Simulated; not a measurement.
**AlBH2 (triplet): correlated methods under varied settings at distance B1–H3 = 0.979 Å**

What do other methods and options give for AlBH2 (triplet) at this geometry, and how long do they take?

Computed with an electronic-structure code, Gaussian basis. Level: the settings change from run to run.

16 further runs of the same task are left out: 1 for a mislabelled method, 12 that didn't finish, 3 set aside as unsound or not needed.

## Step 1: What is computed

The geometry derives from a PBE0/def2-TZVP stationary point (not a proven minimum). One bond is set to the value named and the two fragments are kept rigid.

4 atoms, charge 0, spin multiplicity 3.

Atoms are counted from 1 here; the program's logs count them from 0.

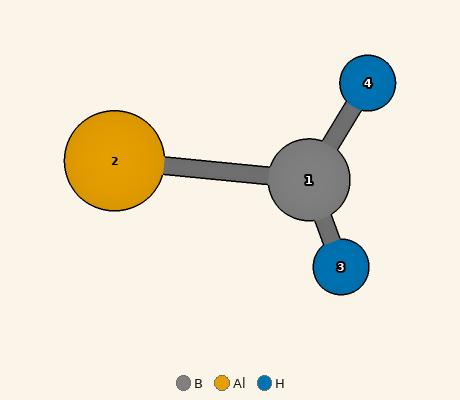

The structure; boron grey, aluminium amber, hydrogen blue; atoms are numbered from 1 in the order of the file.

## Step 2: CCSD/6-31G

The input, in.yaml:

```yaml
crystal:
  periodic: [false, false, false]
  atoms:
    - {symbol: B, position_ang: [0.000000, 0.004936, 1.371255]}
    - {symbol: Al, position_ang: [0.000000, 0.004936, -0.687022]}
    - {symbol: H, position_ang: [0.000000, 0.887596, 1.794755]}
    - {symbol: H, position_ang: [0.000000, -1.072676, 1.888293]}
basis:
  gaussian: {orbitals: 6-31G, point_charges: [{charge: -0.50, position_ang: [2.957, -0.942, -0.871]}]}
magnetization: {spin_polarized: false, initial_magnetization: 2}
hamiltonian: {xc: {name: r2SCAN}}
correlation: {method: ccsd, electrons: all}
accuracy: high
```

Started as:

```sh
dft run in.yaml --threads 1 --pin off --events-out ev --progress --plain --max-ram 2393MiB
```

The program printed, shortened:

```text
Functional definition: r2SCAN
  name "r2SCAN"
  cite "Furness, Kaplan, Ning, Perdew & Sun, J. Phys. Chem. Lett. 11, 8208 (2020) doi:10.1021/acs.jpclett.0c02405"
  cite "Furness, Kaplan, Ning, Perdew & Sun, J. Phys. Chem. Lett. 11, 9248 (2020) doi:10.1021/acs.jpclett.0c03077"
  parent r2scan
[...]
597 factors; integrals over basis functions are off by at most 3.6e-9 eV
[...]
mean field -7300.07341719 eV, -268.2727499144 hartree, gradient 1.6e-8 eV, S^2 2.000000; 3 other end points of the search recorded, 0 dependent functions left out
[...]
reference -7281.94555804 eV, -267.6065633779 hartree; 11, 9 occupied and 15, 17 virtual orbitals, 597 factors
second order -2.34634566 eV of doubles, -0.19789088 eV of singles
cycle   1  -2.88590789 eV  change   -3.4e-1 eV  update   6.2e-2
[...]
cycle  27  -3.08428295 eV  change   3.9e-10 eV  update   2.1e-9
Total energy: -7285.02984099 eV, -267.7199086858 hartree
```

It took 8 s on 1 thread of Arm Neoverse V1, shared host.

From the report: correlation -3.0843 eV; T1 0.014; largest double amplitude 0.11. The orbitals are Kohn-Sham ones, so correlation energy and T1 don't compare with those on Hartree-Fock orbitals.

## Step 3: BCCD on ROHF/cc-pVDZ

The input, in.yaml:

```yaml
crystal:
  periodic: [false, false, false]
  atoms:
    - {symbol: B, position_ang: [0.000000, 0.004936, 1.371255]}
    - {symbol: Al, position_ang: [0.000000, 0.004936, -0.687022]}
    - {symbol: H, position_ang: [0.000000, 0.887596, 1.794755]}
    - {symbol: H, position_ang: [0.000000, -1.072676, 1.888293]}
basis:
  gaussian: {orbitals: cc-pVDZ}
magnetization: {spin_polarized: false, initial_magnetization: 2}
correlation: {method: bccd, electrons: valence}
scf: {lower_state_search: full}
```

The command is unchanged.

The program printed, shortened:

```text
Functional definition: HF
  name "HF"
  cite "Fock, Z. Phys. 61, 126 (1930) doi:10.1007/BF01340294"
  parent pbe
[...]
399 factors; integrals over basis functions are off by at most 9.7e-4 eV
[...]
mean field -7282.79956064 eV, -267.6379473946 hartree, gradient 1.8e-6 eV, S^2 2.000000; 16 other end points of the search recorded, 0 dependent functions left out
[...]
determinant -7282.79956064 eV, -267.6379473946 hartree, with singles and doubles -7287.07135633 eV, -267.7949329908 hartree
determinant -7281.90225322 eV, -267.6049719551 hartree, with singles and doubles -7285.67884031 eV, -267.7437589709 hartree
determinant -7280.18949238 eV, -267.5420291553 hartree, with singles and doubles -7284.71005712 eV, -267.7081568452 hartree
determinant -7279.59341250 eV, -267.5201236239 hartree, with singles and doubles -7284.21796827 eV, -267.6900729137 hartree
6 core orbitals not correlated: weight in the atoms' cores, before any rotation towards them, 1.000 or more for the frozen orbitals, at most 0.000 for the correlated occupied ones
reference -7282.79956064 eV, -267.6379473946 hartree; 5, 3 occupied and 31, 33 virtual orbitals, 399 factors
second order -3.37202569 eV of doubles, -0.05951032 eV of singles
cycle   1  -4.28607685 eV  change   -1.4e-2 eV  update   1.2e-2
[...]
cycle  10  -4.28296489 eV  change    6.3e-7 eV  update   4.4e-6
Total energy: -7287.08252553 eV, -267.7953434511 hartree
```

It took 2.7 s on 1 thread of Arm Neoverse V1, shared host.

From the report: correlation -4.2830 eV; largest double amplitude 0.10.

## Step 4: MRCISD+Q(6,6)/6-31G

in.yaml, as its differences from that of step 3:

```diff
@@ -8,5 +8,5 @@
 basis:
-  gaussian: {orbitals: cc-pVDZ}
+  gaussian: {orbitals: 6-31G, fitting: {mean_field: def2-universal-jkfit}}
 magnetization: {spin_polarized: false, initial_magnetization: 2}
-correlation: {method: bccd, electrons: valence}
+correlation: {method: fic_mrcisd_q, electrons: valence, active_space: {window: {electrons: 6, orbitals: 6}, states: [{multiplicity: 3, weights: [0.5, 0.5, 0.5, 0.5]}, {multiplicity: 5, weights: [1]}]}}
 scf: {lower_state_search: full}
```

Same command.

The program printed:

```text
Functional definition: HF
  name "HF"
  cite "Fock, Z. Phys. 61, 126 (1930) doi:10.1007/BF01340294"
  parent pbe
  exchange = exact_x
  correlation = 0
239 factors; integrals over basis functions are off by at most 4.8e-2 eV
mean field evaluation 1: about -7280.8967 eV, gradient 1.1e1 eV
mean field evaluation 2: about -7281.5580 eV, gradient 7.1e0 eV
mean field evaluation 4: about -7281.9224 eV, gradient 6.6e-1 eV
mean field evaluation 8: about -7282.0230 eV, gradient 2.5e-3 eV
mean field evaluation 16: about -7281.5331 eV, gradient 1.0e0 eV
mean field evaluation 32: about -7282.0229 eV, gradient 1.2e-1 eV
mean field evaluation 64: about -7280.4028 eV, gradient 1.4e1 eV
mean field evaluation 96: about -7282.0183 eV, gradient 1.8e-1 eV
mean field -7282.02303053 eV, -267.6094104395 hartree, gradient 1.1e-6 eV, S^2 2.000000; 13 other end points of the search recorded, 0 dependent functions left out
reference -7282.02303053 eV, -267.6094104395 hartree; 11, 9 occupied and 15, 17 virtual orbitals, 239 factors
state -7282.53834724 eV, -267.6283479792 hartree
state -7281.29625614 eV, -267.5827019734 hartree
state -7280.38866270 eV, -267.5493485294 hartree
state -7279.91386521 eV, -267.5319000438 hartree
contracted CI cycle   1: correlation 0.00000000 eV, 0.0000000000 hartree, residual 1.01e1 eV
contracted CI cycle   2: correlation -2.02491682 eV, -0.0744143206 hartree, residual 2.02e0 eV
contracted CI cycle   3: correlation -2.12155762 eV, -0.0779658044 hartree, residual 5.62e-1 eV
contracted CI cycle   4: correlation -2.12928567 eV, -0.0782498050 hartree, residual 1.34e-1 eV
contracted CI cycle   5: correlation -2.12974704 eV, -0.0782667603 hartree, residual 3.95e-2 eV
contracted CI cycle   6: correlation -2.12978696 eV, -0.0782682270 hartree, residual 1.34e-2 eV
contracted CI cycle   7: correlation -2.12979168 eV, -0.0782684007 hartree, residual 3.78e-3 eV
contracted CI cycle   8: correlation -2.12979207 eV, -0.0782684150 hartree, residual 1.29e-3 eV
state -7282.53834724 eV, -267.6283479792 hartree; corrected -7284.79544959 eV, -267.7112949606 hartree
contracted CI cycle   1: correlation 0.00000000 eV, 0.0000000000 hartree, residual 9.80e0 eV
contracted CI cycle   2: correlation -1.89713674 eV, -0.0697184891 hartree, residual 1.67e0 eV
contracted CI cycle   3: correlation -1.96764814 eV, -0.0723097353 hartree, residual 4.25e-1 eV
contracted CI cycle   4: correlation -1.97192442 eV, -0.0724668858 hartree, residual 1.12e-1 eV
contracted CI cycle   5: correlation -1.97224796 eV, -0.0724787758 hartree, residual 3.19e-2 eV
contracted CI cycle   6: correlation -1.97227550 eV, -0.0724797878 hartree, residual 7.84e-3 eV
contracted CI cycle   7: correlation -1.97227705 eV, -0.0724798448 hartree, residual 2.39e-3 eV
contracted CI cycle   8: correlation -1.97227720 eV, -0.0724798504 hartree, residual 9.22e-4 eV
state -7281.29625614 eV, -267.5827019734 hartree; corrected -7283.37348889 eV, -267.6590388687 hartree
contracted CI cycle   1: correlation 0.00000000 eV, 0.0000000000 hartree, residual 9.72e0 eV
contracted CI cycle   2: correlation -1.91556728 eV, -0.0703957991 hartree, residual 1.77e0 eV
contracted CI cycle   3: correlation -1.98949363 eV, -0.0731125424 hartree, residual 4.97e-1 eV
contracted CI cycle   4: correlation -1.99508510 eV, -0.0733180250 hartree, residual 1.29e-1 eV
contracted CI cycle   5: correlation -1.99548412 eV, -0.0733326888 hartree, residual 3.56e-2 eV
contracted CI cycle   6: correlation -1.99551427 eV, -0.0733337970 hartree, residual 1.15e-2 eV
contracted CI cycle   7: correlation -1.99551770 eV, -0.0733339228 hartree, residual 3.35e-3 eV
contracted CI cycle   8: correlation -1.99551811 eV, -0.0733339378 hartree, residual 1.36e-3 eV
state -7280.38866270 eV, -267.5493485294 hartree; corrected -7282.49317298 eV, -267.6266878558 hartree
contracted CI cycle   1: correlation 0.00000000 eV, 0.0000000000 hartree, residual 9.93e0 eV
contracted CI cycle   2: correlation -1.98310435 eV, -0.0728777406 hartree, residual 1.77e0 eV
contracted CI cycle   3: correlation -2.06429010 eV, -0.0758612620 hartree, residual 5.26e-1 eV
contracted CI cycle   4: correlation -2.07148803 eV, -0.0761257810 hartree, residual 1.42e-1 eV
contracted CI cycle   5: correlation -2.07204326 eV, -0.0761461854 hartree, residual 3.85e-2 eV
contracted CI cycle   6: correlation -2.07208644 eV, -0.0761477722 hartree, residual 1.07e-2 eV
contracted CI cycle   7: correlation -2.07208961 eV, -0.0761478885 hartree, residual 3.68e-3 eV
contracted CI cycle   8: correlation -2.07209004 eV, -0.0761479045 hartree, residual 1.30e-3 eV
state -7279.91386521 eV, -267.5319000438 hartree; corrected -7282.11088275 eV, -267.6126389490 hartree
state -7278.87858386 eV, -267.4938541557 hartree
contracted CI cycle   1: correlation 0.00000000 eV, 0.0000000000 hartree, residual 9.47e0 eV
contracted CI cycle   2: correlation -1.78438383 eV, -0.0655748962 hartree, residual 1.55e0 eV
contracted CI cycle   3: correlation -1.84540764 eV, -0.0678174797 hartree, residual 3.83e-1 eV
contracted CI cycle   4: correlation -1.84905259 eV, -0.0679514293 hartree, residual 1.02e-1 eV
contracted CI cycle   5: correlation -1.84934200 eV, -0.0679620649 hartree, residual 3.03e-2 eV
contracted CI cycle   6: correlation -1.84937270 eV, -0.0679631933 hartree, residual 1.10e-2 eV
contracted CI cycle   7: correlation -1.84937883 eV, -0.0679634184 hartree, residual 7.02e-3 eV
contracted CI cycle   8: correlation -1.84938086 eV, -0.0679634932 hartree, residual 3.86e-3 eV
contracted CI cycle   9: correlation -1.84938132 eV, -0.0679635100 hartree, residual 1.43e-3 eV
contracted CI cycle  10: correlation -1.84938138 eV, -0.0679635122 hartree, residual 4.82e-4 eV
state -7278.87858386 eV, -267.4938541557 hartree; corrected -7280.81937501 eV, -267.5651769150 hartree
Total energy: -7282.40195737 eV, -267.6233357440 hartree
```

Wall time 2.2 s (1 thread of Arm Neoverse V1, shared host).

From the report: 192 determinants; active occupations (of the averaged states) 1.99, 1.56, 0.92, 0.72, 0.68, 0.13.

## Step 5: CCSD/6-31G

The input, in.yaml:

```yaml
crystal:
  periodic: [false, false, false]
  atoms:
    - {symbol: B, position_ang: [0.000000, 0.004936, 1.371255]}
    - {symbol: Al, position_ang: [0.000000, 0.004936, -0.687022]}
    - {symbol: H, position_ang: [0.000000, 0.887596, 1.794755]}
    - {symbol: H, position_ang: [0.000000, -1.072676, 1.888293]}
basis:
  gaussian: {orbitals: 6-31G}
magnetization: {spin_polarized: false, initial_magnetization: 2}
hamiltonian: {xc: {name: PBE}}
correlation: {method: ccsd, electrons: all}
accuracy: high
output: {forces: true}
```

Same command.

The program printed, shortened:

```text
Functional definition: PBE
  name "PBE"
  cite "Perdew, Burke & Ernzerhof, Phys. Rev. Lett. 77, 3865 (1996) doi:10.1103/PhysRevLett.77.3865"
  parent pbe
[...]
597 factors; integrals over basis functions are off by at most 3.6e-9 eV
[...]
mean field -7296.23009358 eV, -268.1315103768 hartree, gradient 3.1e-8 eV, S^2 2.000000; 4 other end points of the search recorded, 0 dependent functions left out
[...]
reference -7281.69510604 eV, -267.5973594366 hartree; 11, 9 occupied and 15, 17 virtual orbitals, 597 factors
second order -2.37330452 eV of doubles, -0.27442500 eV of singles
cycle   1  -2.97134419 eV  change   -3.3e-1 eV  update   6.3e-2
[...]
cycle  24  -3.16611992 eV  change   -1.2e-9 eV  update   1.2e-9
[...]
Total energy: -7284.86122596 eV, -267.7137121977 hartree
Atom 0 at     0.000000     0.004936     1.371255 Å, force     0.000000    -8.495498    -3.786821 eV/Å
Atom 1 at     0.000000     0.004936    -0.687022 Å, force    -0.000000    -0.066015    -0.642149 eV/Å
Atom 2 at     0.000000     0.887596     1.794755 Å, force     0.000000     8.714087     4.346396 eV/Å
Atom 3 at     0.000000    -1.072676     1.888293 Å, force    -0.000000    -0.152574     0.082574 eV/Å
Dipole moment:    -0.000000     0.034689    -0.350942 e Å
```

Run time: 11 s. Hardware: 1 thread of Arm Neoverse V1, shared host.

From the report: correlation -3.1661 eV; T1 0.016; largest double amplitude 0.11. The orbitals are Kohn-Sham ones, so correlation energy and T1 don't compare with those on Hartree-Fock orbitals.

## Step 6: The runs in one table

| level | correlated | functions | energy (eV) | time |
| --- | --- | --- | --- | --- |
| CCSD/6-31G (beside a point charge, on r2SCAN orbitals) | all | 26 | -7285.0298 | 8 s |
| BCCD on ROHF/cc-pVDZ | valence | 42 | -7287.0825 | 2.7 s |
| MRCISD+Q(6,6)/6-31G (mean of several states) | valence | 26 | -7282.4020 | 2.2 s |
| CCSD/6-31G (on PBE orbitals) | all | 26 | -7284.8612 | 11 s |

## Step 7: Summary of results

| quantity | value |
| --- | --- |
| runs | 4 |
| quickest | MRCISD+Q(6,6)/6-31G (mean of several states), 2.2 s |
| slowest | CCSD/6-31G (on PBE orbitals), 11 s |

**Reading.** Total energies in different bases, with other cores or another treatment of relativity can't be set against each other. CCSD/6-31G (on PBE orbitals) took 5 times as long as MRCISD+Q(6,6)/6-31G (mean of several states); the jobs differ in more than the method.
